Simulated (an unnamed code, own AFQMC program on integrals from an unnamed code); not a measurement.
# CH4 (singlet): AFQMC on the coupled-cluster ladder at scale of all distances = 1.000, 6-31G

How near does AFQMC come to the top of the ladder for CH4 (singlet)?

The runs use the unnamed code, Gaussian basis, and an in-house AFQMC program on its integrals; all values are calculated; 6-31G, frozen cores.

The runs, in order: Full CI; PBE (unrestricted); r2SCAN (unrestricted); PBE0 (unrestricted); B3LYP (unrestricted); wB97M-V (unrestricted); B2PLYP (unrestricted); CCSD(T) on RHF; Full CI; CCSDT(Q) on RHF; CCSDTQ on RHF; Phaseless AFQMC, CISD trial on RHF; Phaseless AFQMC, single-determinant trial on RHF; Free-projection AFQMC, CISD trial on RHF; Phaseless AFQMC, first-order trial on RHF; Free-projection AFQMC, single-determinant trial on RHF; UHF.

5 further runs of the same task are left out: 1 for a known fault of the program, 4 that didn't finish.

### 1 The system

The geometry derives from a PBE0/def2-TZVP stationary point (not a proven minimum). All distances are scaled together.

5 atoms, charge 0, spin multiplicity 1.

Atoms are counted from 1 here; the program's logs count them from 0.

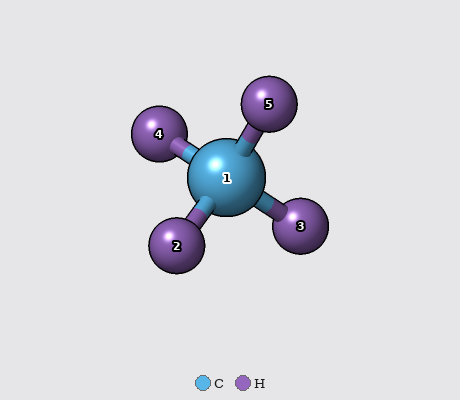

The structure; carbon blue, hydrogen purple; atoms are numbered from 1 in the order of the file.

Coordinates:

```xyz
5
CH4
C     0.0000    0.0000    0.0000
H     0.6280    0.6300    0.6292
H    -0.6316   -0.6267    0.6289
H    -0.6266    0.6282   -0.6325
H     0.6301   -0.6314   -0.6257
```

### 2 Full CI

File in.yaml:

```yaml
crystal:
  periodic: [false, false, false]
  atoms:
    - {symbol: C, position_ang: [0.000000, 0.000000, 0.000000]}
    - {symbol: H, position_ang: [0.628037, 0.630011, 0.629222]}
    - {symbol: H, position_ang: [-0.631581, -0.626732, 0.628949]}
    - {symbol: H, position_ang: [-0.626594, 0.628165, -0.632497]}
    - {symbol: H, position_ang: [0.630138, -0.631444, -0.625675]}
basis:
  gaussian: {orbitals: 6-31G}
correlation: {method: fci, electrons: outside_noble_gas}
```

On the command line:

```sh
> dft run in.yaml --threads 1 --pin off --events-out ev --progress --plain --max-ram 24576MiB --backend cuda --devices 0, --max-vram 18GiB
```

The program printed:

```text
Functional definition: HF
  name "HF"
  cite "Fock, Z. Phys. 61, 126 (1930) doi:10.1007/BF01340294"
  parent pbe
  exchange = exact_x
  correlation = 0
398 factors; integrals over basis functions are off by at most 3.0e-8 eV
mean field evaluation 1: about -1092.7205 eV, gradient 1.6e1 eV
mean field evaluation 2: about -1092.7151 eV, gradient 1.6e1 eV
mean field evaluation 4: about -1093.3609 eV, gradient 1.1e0 eV
mean field evaluation 8: about -1093.3644 eV, gradient 2.8e-6 eV
mean field -1093.36440287 eV, -40.1804006966 hartree, gradient 4.2e-6 eV, S^2 0.000000; 0 other end points of the search recorded, 0 dependent functions left out
1 core orbitals not correlated: weight in the atoms' cores, before any rotation towards them, 1.000 or more for the frozen orbitals, at most 0.000 for the correlated occupied ones
reference -1093.36440287 eV, -40.1804006966 hartree; 4, 4 occupied and 12, 12 virtual orbitals, 398 factors
state -1096.62053710 eV, -40.3000614223 hartree
Total energy: -1096.62053710 eV, -40.3000614223 hartree
```

Run time: 11 s. Hardware: 1 × NVIDIA H100 80GB HBM3 with 1 thread of AMD EPYC 7R13 (Zen 3), shared host.

From the report: 828,944 determinants, symmetry A1.

### 3 PBE (unrestricted)

Edit in.yaml of step 2 so:

```diff
@@ -10,2 +10,4 @@
   gaussian: {orbitals: 6-31G}
-correlation: {method: fci, electrons: outside_noble_gas}
+magnetization: {spin_polarized: true, initial_magnetization: 0}
+hamiltonian: {xc: {name: PBE}}
+output: {orbitals: {seedname: orbitals}}
```

On the command line:

```sh
> dft run in.yaml --threads 1 --pin off --events-out ev --progress --plain --max-ram 8192MiB --backend cpu
```

The program printed:

```text
Functional definition: PBE
  name "PBE"
  cite "Perdew, Burke & Ernzerhof, Phys. Rev. Lett. 77, 3865 (1996) doi:10.1103/PhysRevLett.77.3865"
  parent pbe
  parameter kappa = 0.804
  parameter beta = 0.06672455060314922
  exchange = pbe_x(kappa = kappa, mu = beta*pi^2/3)
  correlation = pbe_c(beta = beta)
255 factors; integrals over basis functions are off by at most 2.2e-4 eV
mean field evaluation 1: about -1095.6674 eV, gradient 3.1e1 eV
mean field evaluation 2: about -1091.5104 eV, gradient 4.0e1 eV
mean field evaluation 4: about -1100.3990 eV, gradient 1.6e-2 eV
mean field evaluation 8: about -1100.3850 eV, gradient 4.4e-4 eV
mean field -1100.38499969 eV, -40.4384028710 hartree, gradient 3.5e-5 eV, S^2 0.000000; 0 other end points of the search recorded, 0 dependent functions left out
reference -1100.38501266 eV, -40.4384033476 hartree; 5, 5 occupied and 12, 12 virtual orbitals, 255 factors
Total energy: -1100.38501266 eV, -40.4384033476 hartree
```

Run time: 0.27 s. Hardware: 1 thread of AMD EPYC 7R13 (Zen 3), shared host.

From the report: ⟨S²⟩ of the determinant 0.000 (pure singlet: 0.00).

### 4 r2SCAN (unrestricted)

Edit in.yaml of step 3 so:

```diff
@@ -11,3 +11,2 @@
 magnetization: {spin_polarized: true, initial_magnetization: 0}
-hamiltonian: {xc: {name: PBE}}
-output: {orbitals: {seedname: orbitals}}
+hamiltonian: {xc: {name: r2SCAN}}
```

Launched as before.

The program printed:

```text
Functional definition: r2SCAN
  name "r2SCAN"
  cite "Furness, Kaplan, Ning, Perdew & Sun, J. Phys. Chem. Lett. 11, 8208 (2020) doi:10.1021/acs.jpclett.0c02405"
  cite "Furness, Kaplan, Ning, Perdew & Sun, J. Phys. Chem. Lett. 11, 9248 (2020) doi:10.1021/acs.jpclett.0c03077"
  parent r2scan
  parameter k0 = 0.174
  parameter k1 = 0.065
  parameter a1 = 4.9479
  exchange = r2scan_x(k0 = k0, k1 = k1, a1 = a1)
  correlation = r2scan_c
255 factors; integrals over basis functions are off by at most 2.2e-4 eV
mean field evaluation 1: about -1097.6156 eV, gradient 2.8e1 eV
mean field evaluation 2: about -1096.0925 eV, gradient 3.1e1 eV
mean field evaluation 4: about -1101.3416 eV, gradient 6.2e-2 eV
mean field evaluation 8: about -1101.3303 eV, gradient 1.4e-4 eV
mean field -1101.33026691 eV, -40.4731408005 hartree, gradient 1.9e-5 eV, S^2 0.000000; 0 other end points of the search recorded, 0 dependent functions left out
reference -1101.33027153 eV, -40.4731409704 hartree; 5, 5 occupied and 12, 12 virtual orbitals, 255 factors
Total energy: -1101.33027153 eV, -40.4731409704 hartree
```

Run time: 0.54 s. Hardware: 1 thread of AMD EPYC 7R13 (Zen 3), shared host.

From the report: ⟨S²⟩ of the determinant 0.000 (pure singlet: 0.00).

### 5 PBE0 (unrestricted)

Edit in.yaml of step 4 so:

```diff
@@ -11,2 +11,3 @@
 magnetization: {spin_polarized: true, initial_magnetization: 0}
-hamiltonian: {xc: {name: r2SCAN}}
+hamiltonian: {xc: {name: PBE0}}
+output: {orbitals: {seedname: orbitals}}
```

Launched as before.

The program printed:

```text
Functional definition: PBE0
  name "PBE0"
  cite "Adamo & Barone, J. Chem. Phys. 110, 6158 (1999) doi:10.1063/1.478522"
  cite "Perdew, Burke & Ernzerhof, Phys. Rev. Lett. 77, 3865 (1996) doi:10.1103/PhysRevLett.77.3865"
  parent pbe
  parameter a = 0.25
  parameter kappa = 0.804
  parameter beta = 0.06672455060314922
  exchange = (1 - a)*pbe_x(kappa = kappa, mu = beta*pi^2/3) + a*exact_x
  correlation = pbe_c(beta = beta)
255 factors; integrals over basis functions are off by at most 2.2e-4 eV
mean field evaluation 1: about -1097.9708 eV, gradient 2.4e1 eV
mean field evaluation 2: about -1097.8117 eV, gradient 2.4e1 eV
mean field evaluation 4: about -1100.6957 eV, gradient 1.1e-2 eV
mean field evaluation 8: about -1100.6834 eV, gradient 1.7e-4 eV
mean field -1100.68340693 eV, -40.4493691348 hartree, gradient 7.2e-6 eV, S^2 0.000000; 0 other end points of the search recorded, 0 dependent functions left out
reference -1100.68341662 eV, -40.4493694907 hartree; 5, 5 occupied and 12, 12 virtual orbitals, 255 factors
Total energy: -1100.68341662 eV, -40.4493694907 hartree
```

It took 0.27 s on 1 thread of AMD EPYC 7R13 (Zen 3), shared host.

From the report: ⟨S²⟩ of the determinant 0.000 (pure singlet: 0.00).

### 6 B3LYP (unrestricted)

Edit in.yaml of step 5 so:

```diff
@@ -11,3 +11,2 @@
 magnetization: {spin_polarized: true, initial_magnetization: 0}
-hamiltonian: {xc: {name: PBE0}}
-output: {orbitals: {seedname: orbitals}}
+hamiltonian: {xc: {name: B3LYP}}
```

Same command.

The program printed, cut to the lines that bear on the results:

```text
Functional definition: B3LYP
  name "B3LYP"
  cite "Stephens, Devlin, Chabalowski & Frisch, J. Phys. Chem. 98, 11623 (1994) doi:10.1021/j100096a001"
  cite "Becke, Phys. Rev. A 38, 3098 (1988) doi:10.1103/PhysRevA.38.3098"
  cite "Lee, Yang & Parr, Phys. Rev. B 37, 785 (1988) doi:10.1103/PhysRevB.37.785"
  cite "Vosko, Wilk & Nusair, Can. J. Phys. 58, 1200 (1980) doi:10.1139/p80-159"
[...]
255 factors; integrals over basis functions are off by at most 2.2e-4 eV
[...]
mean field -1102.34987996 eV, -40.5106108888 hartree, gradient 7.8e-6 eV, S^2 0.000000; 0 other end points of the search recorded, 0 dependent functions left out
reference -1102.34999594 eV, -40.5106151510 hartree; 5, 5 occupied and 12, 12 virtual orbitals, 255 factors
Total energy: -1102.34999594 eV, -40.5106151510 hartree
```

Run time: 0.27 s. Hardware: 1 thread of AMD EPYC 7R13 (Zen 3), shared host.

From the report: ⟨S²⟩ of the determinant 0.000 (pure singlet: 0.00).

### 7 wB97M-V (unrestricted)

Edit in.yaml of step 6 so:

```diff
@@ -11,2 +11,3 @@
 magnetization: {spin_polarized: true, initial_magnetization: 0}
-hamiltonian: {xc: {name: B3LYP}}
+hamiltonian: {xc: {name: wB97M-V}}
+output: {orbitals: {seedname: orbitals}}
```

Same command.

The program printed, cut to the lines that bear on the results:

```text
Functional definition: wB97M-V
  name "wB97M-V"
  cite "Mardirossian & Head-Gordon, J. Chem. Phys. 144, 214110 (2016) doi:10.1063/1.4952647"
  cite "Becke, J. Chem. Phys. 107, 8554 (1997) doi:10.1063/1.475007"
  cite "Vydrov & Van Voorhis, J. Chem. Phys. 133, 244103 (2010) doi:10.1063/1.3521275"
  # Of w^i u^j: cxij and so on, Table III.
[...]
  gx(w, u) = 1 - cx + cx01*u + cx10*w
  gss(w, u) = css00 + css04*u^4 + css10*w + css20*w^2 + css43*w^4*u^3
  gos(w, u) = cos00 + cos10*w + (cos20 + cos21*u)*w^2 + (cos60 + cos61*u)*w^6
[...]
      + integral(e_c_pw_mod_opposite_spin*gos(b97_w_opposite, b97_u_opposite)) + vv10(b, c)
255 factors; integrals over basis functions are off by at most 2.2e-4 eV
91 factors; integrals over basis functions are off by at most 3.9e-6 eV
[...]
mean field -1101.10105876 eV, -40.4647175563 hartree, gradient 8.3e-5 eV, S^2 0.000000; 0 other end points of the search recorded, 0 dependent functions left out
reference -1101.10107774 eV, -40.4647182540 hartree; 5, 5 occupied and 12, 12 virtual orbitals, 255 factors
Total energy: -1101.10107774 eV, -40.4647182540 hartree
```

It took 0.87 s on 1 thread of AMD EPYC 7R13 (Zen 3), shared host.

From the report: ⟨S²⟩ of the determinant 0.000 (pure singlet: 0.00).

### 8 B2PLYP (unrestricted)

Edit in.yaml of step 7 so:

```diff
@@ -11,3 +11,3 @@
 magnetization: {spin_polarized: true, initial_magnetization: 0}
-hamiltonian: {xc: {name: wB97M-V}}
-output: {orbitals: {seedname: orbitals}}
+hamiltonian: {xc: {name: B2PLYP}}
+correlation: {electrons: outside_noble_gas}
```

Same command.

The program printed, cut to the lines that bear on the results:

```text
Functional definition: B2PLYP
  name "B2PLYP"
  cite "Grimme, J. Chem. Phys. 124, 034108 (2006) doi:10.1063/1.2148954"
  cite "Becke, Phys. Rev. A 38, 3098 (1988) doi:10.1103/PhysRevA.38.3098"
  cite "Lee, Yang & Parr, Phys. Rev. B 37, 785 (1988) doi:10.1103/PhysRevB.37.785"
[...]
255 factors; integrals over basis functions are off by at most 2.2e-4 eV
[...]
mean field -1099.16383796 eV, -40.3935260049 hartree, gradient 4.7e-6 eV, S^2 0.000000; 0 other end points of the search recorded, 0 dependent functions left out
1 core orbitals not correlated: weight in the atoms' cores, before any rotation towards them, 1.000 or more for the frozen orbitals, at most 0.000 for the correlated occupied ones
reference -1099.16391186 eV, -40.3935287209 hartree; 4, 4 occupied and 12, 12 virtual orbitals, 255 factors
second order -3.29264694 eV of doubles, -0.00000000 eV of singles
Total energy: -1100.05292654 eV, -40.4261994076 hartree
```

Run time: 0.3 s. Hardware: 1 thread of AMD EPYC 7R13 (Zen 3), shared host.

From the report: ⟨S²⟩ of the determinant 0.000 (pure singlet: 0.00).

### 9 CCSD(T) on RHF

Edit in.yaml of step 8 so:

```diff
@@ -10,4 +10,3 @@
   gaussian: {orbitals: 6-31G}
-magnetization: {spin_polarized: true, initial_magnetization: 0}
-hamiltonian: {xc: {name: B2PLYP}}
-correlation: {electrons: outside_noble_gas}
+magnetization: {spin_polarized: false}
+correlation: {method: ccsd_t, electrons: outside_noble_gas, hamiltonian_folder: ham}
```

On the command line:

```sh
> dft run in.yaml --threads 1 --pin off --events-out ev --progress --plain --max-ram 24576MiB --backend cuda --devices 0, --max-vram 18GiB
```

The program printed, cut to the lines that bear on the results:

```text
Functional definition: HF
  name "HF"
  cite "Fock, Z. Phys. 61, 126 (1930) doi:10.1007/BF01340294"
  parent pbe
[...]
255 factors; integrals over basis functions are off by at most 2.2e-4 eV
[...]
mean field -1093.36436618 eV, -40.1803993483 hartree, gradient 4.1e-6 eV, S^2 0.000000; 1 other end points of the search recorded, 0 dependent functions left out
1 core orbitals not correlated: weight in the atoms' cores, before any rotation towards them, 1.000 or more for the frozen orbitals, at most 0.000 for the correlated occupied ones
reference -1093.36436618 eV, -40.1803993483 hartree; 4, 4 occupied and 12, 12 virtual orbitals, 255 factors
second order -2.68410201 eV of doubles, -0.00000000 eV of singles
cycle   1  -3.04546680 eV  change   -3.6e-1 eV  update   4.0e-2
[...]
cycle   7  -3.20442091 eV  change    4.2e-7 eV  update   3.4e-6
perturbative correction -0.04352800 eV, -0.0015996246 hartree
Total energy: -1096.61231510 eV, -40.2997592695 hartree
```

Run time: 4.6 s. Hardware: 1 × NVIDIA H100 80GB HBM3 with 1 thread of AMD EPYC 7R13 (Zen 3), shared host.

From the report: correlation -3.2479 eV; T1 0.004; largest double amplitude 0.05.

This run also writes the integrals to the folder ham.

### 10 Full CI

File in.yaml:

```yaml
hamiltonian:
  integrals:
    folder: ../ham
correlation: {method: fci}
```

Same command.

The program printed:

```text
Functional definition: HF
  name "HF"
  cite "Fock, Z. Phys. 61, 126 (1930) doi:10.1007/BF01340294"
  parent pbe
  exchange = exact_x
  correlation = 0
reference -1093.36436618 eV, -40.1803993483 hartree; 4, 4 occupied and 12, 12 virtual orbitals, 255 factors
state -1096.62049674 eV, -40.3000599392 hartree
Total energy: -1096.62049674 eV, -40.3000599392 hartree
```

Wall time 8.5 s (1 × NVIDIA H100 80GB HBM3 with 1 thread of AMD EPYC 7R13 (Zen 3), shared host).

From the report: 828,944 determinants.

### 11 CCSDT(Q) on RHF

File in.yaml:

```yaml
crystal:
  periodic: [false, false, false]
  atoms:
    - {symbol: C, position_ang: [0.000000, 0.000000, 0.000000]}
    - {symbol: H, position_ang: [0.628037, 0.630011, 0.629222]}
    - {symbol: H, position_ang: [-0.631581, -0.626732, 0.628949]}
    - {symbol: H, position_ang: [-0.626594, 0.628165, -0.632497]}
    - {symbol: H, position_ang: [0.630138, -0.631444, -0.625675]}
basis:
  gaussian: {orbitals: 6-31G}
magnetization: {spin_polarized: false}
correlation: {method: ccsdt_q, electrons: outside_noble_gas}
```

The command is unchanged.

The program printed, cut to the lines that bear on the results:

```text
Functional definition: HF
  name "HF"
  cite "Fock, Z. Phys. 61, 126 (1930) doi:10.1007/BF01340294"
  parent pbe
[...]
398 factors; integrals over basis functions are off by at most 3.0e-8 eV
[...]
mean field -1093.36440287 eV, -40.1804006966 hartree, gradient 4.2e-6 eV, S^2 0.000000; 1 other end points of the search recorded, 0 dependent functions left out
1 core orbitals not correlated: weight in the atoms' cores, before any rotation towards them, 1.000 or more for the frozen orbitals, at most 0.000 for the correlated occupied ones
reference -1093.36440287 eV, -40.1804006966 hartree; 4, 4 occupied and 12, 12 virtual orbitals, 398 factors
second order -2.68415538 eV of doubles, -0.00000000 eV of singles
cycle   1  -3.04548742 eV  change   -3.6e-1 eV  update   4.3e-2
[...]
cycle  10  -3.25374157 eV  change   -1.8e-7 eV  update   1.1e-7
perturbative correction -0.00228144 eV, -0.0000838412 hartree
Total energy: -1096.62042588 eV, -40.3000573350 hartree
```

It took 4.3 s on 1 × NVIDIA H100 80GB HBM3 with 1 thread of AMD EPYC 7R13 (Zen 3), shared host.

From the report: correlation -3.2560 eV; T1 0.003; largest double amplitude 0.05.

### 12 CCSDTQ on RHF

Edit in.yaml of step 11 so:

```diff
@@ -11,2 +11,2 @@
 magnetization: {spin_polarized: false}
-correlation: {method: ccsdt_q, electrons: outside_noble_gas}
+correlation: {method: ccsdtq, electrons: outside_noble_gas}
```

Launched as before.

The program printed, cut to the lines that bear on the results:

```text
Functional definition: HF
  name "HF"
  cite "Fock, Z. Phys. 61, 126 (1930) doi:10.1007/BF01340294"
  parent pbe
[...]
398 factors; integrals over basis functions are off by at most 3.0e-8 eV
[...]
mean field -1093.36440287 eV, -40.1804006966 hartree, gradient 4.2e-6 eV, S^2 0.000000; 1 other end points of the search recorded, 0 dependent functions left out
1 core orbitals not correlated: weight in the atoms' cores, before any rotation towards them, 1.000 or more for the frozen orbitals, at most 0.000 for the correlated occupied ones
reference -1093.36440287 eV, -40.1804006966 hartree; 4, 4 occupied and 12, 12 virtual orbitals, 398 factors
second order -2.68415538 eV of doubles, -0.00000000 eV of singles
cycle   1  -3.04548762 eV  change   -3.6e-1 eV  update   4.3e-2
[...]
cycle  10  -3.25588141 eV  change   -1.1e-7 eV  update   1.7e-7
Total energy: -1096.62028429 eV, -40.3000521317 hartree
```

It took 4.8 s on 1 × NVIDIA H100 80GB HBM3 with 1 thread of AMD EPYC 7R13 (Zen 3), shared host.

From the report: correlation -3.2559 eV; T1 0.003; largest double amplitude 0.05.

### 13 Phaseless AFQMC, CISD trial on RHF

It reads the integrals that the CCSD(T) run on this determinant wrote.

On the command line:

```sh
> afqmc ham --method phaseless --trial cisd --walkers 4000 --populations 20 --least-time 60 --time-step 0.005 --steps-per-block 50 --equilibration-blocks 28 --max-blocks 4000 --target-error 0.00017 --factor-cut 1e-05 --seed 338 --release-times 0.24,0.51,0.99,1.62,2.4 --release-step 0.03 --release-every 3 --taylor-order 6
```

The program printed:

```text
orbitals 16  electrons 4 4  factors 106 of 255
reference energy -40.18039935 Eh
CCSD correlation -0.11776019 Eh in 7 cycles, weight of the determinant in the CISD state 0.9473
energy of the start -40.298176 Eh
 block  time / (1/Eh)  mean weight  energy / Eh
     1     0.250  0.9999  -40.297338
     2     0.500  0.9998  -40.298051
     3     0.750  0.9997  -40.298688
     4     1.000  0.9998  -40.299315
     5     1.250  1.0000  -40.300181
     6     1.500  1.0000  -40.299822
     7     1.750  1.0000  -40.300092
     8     2.000  1.0000  -40.300167
     9     2.250  0.9997  -40.300200
    10     2.500  0.9999  -40.300137
    11     2.750  0.9999  -40.299720
    12     3.000  0.9999  -40.299938
    13     3.250  1.0000  -40.299831
    14     3.500  1.0001  -40.300036
    15     3.750  0.9999  -40.300158
    16     4.000  0.9999  -40.300261
    17     4.250  0.9998  -40.300030
    18     4.500  1.0001  -40.300011
    19     4.750  1.0000  -40.299761
    20     5.000  0.9999  -40.300035
    21     5.250  1.0001  -40.299872
    22     5.500  1.0000  -40.299801
    23     5.750  1.0001  -40.300067
    24     6.000  0.9999  -40.299885
    25     6.250  1.0000  -40.300209
    26     6.500  1.0001  -40.299943
    27     6.750  1.0001  -40.300299
    28     7.000  1.0001  -40.300316
    29     7.250  0.9999  -40.300375
    30     7.500  1.0001  -40.301411
    31     7.750  0.9999  -40.301250
    32     8.000  0.9998  -40.300568
    33     8.250  1.0000  -40.300260
    34     8.500  0.9999  -40.300657
    35     8.750  1.0001  -40.300168
    36     9.000  0.9999  -40.300231
    37     9.250  1.0001  -40.300444
    38     9.500  1.0002  -40.300024
    39     9.750  1.0000  -40.300335
    40    10.000  1.0000  -40.300084
    41    10.250  0.9999  -40.299950
    42    10.500  0.9999  -40.299871
    43    10.750  1.0000  -40.299904
    44    11.000  0.9999  -40.299939
    45    11.250  0.9999  -40.300202
    46    11.500  1.0000  -40.300072
    47    11.750  1.0000  -40.300455
    48    12.000  1.0001  -40.301620
    49    12.250  1.0001  -40.300354
    50    12.500  0.9998  -40.300282
    51    12.750  0.9999  -40.300322
    52    13.000  1.0001  -40.300715
    53    13.250  1.0000  -40.300263
    54    13.500  1.0001  -40.300396
    55    13.750  1.0003  -40.300182
    56    14.000  1.0001  -40.300227
    57    14.250  1.0000  -40.300074
    58    14.500  1.0000  -40.299665
    59    14.750  1.0001  -40.299842
    60    15.000  1.0003  -40.299740
    61    15.250  1.0001  -40.299864
    62    15.500  1.0002  -40.299939
    63    15.750  1.0000  -40.299841
    64    16.000  0.9999  -40.299722
    65    16.250  0.9999  -40.299684
    66    16.500  1.0001  -40.299781
    67    16.750  0.9998  -40.300099
    68    17.000  0.9999  -40.299900
    69    17.250  1.0000  -40.300124
    70    17.500  1.0001  -40.300708
    71    17.750  1.0001  -40.300318
    72    18.000  1.0001  -40.300374
    73    18.250  0.9999  -40.300083
    74    18.500  0.9999  -40.300173
    75    18.750  0.9999  -40.300450
    76    19.000  1.0000  -40.300358
    77    19.250  1.0000  -40.300141
    78    19.500  0.9999  -40.300111
error from the spread of 20 populations
released: time / (1/Eh)  energy / Eh  error  mean overlap
  0.24  -40.300178  0.000055  0.9993
  0.51  -40.300146  0.000043  0.9987
  0.99  -40.300127  0.000038  0.9999
  1.62  -40.300059  0.000043  0.9994
  2.40  -40.300041  0.000035  1.0003
energy -40.300231 +/- 0.000086 Eh
```

Energy -1096.6252 ± 0.0023 eV. Caveats: constraint bias not in the error.

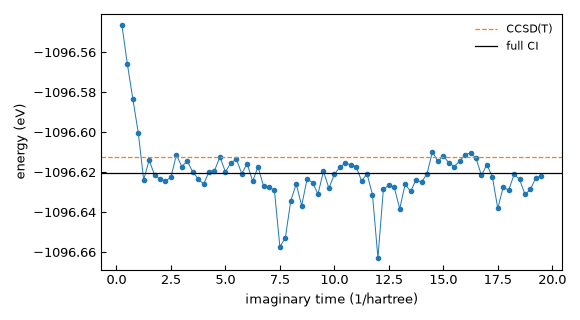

Block energies along the walk.

(Continued in part 2 of 2.)
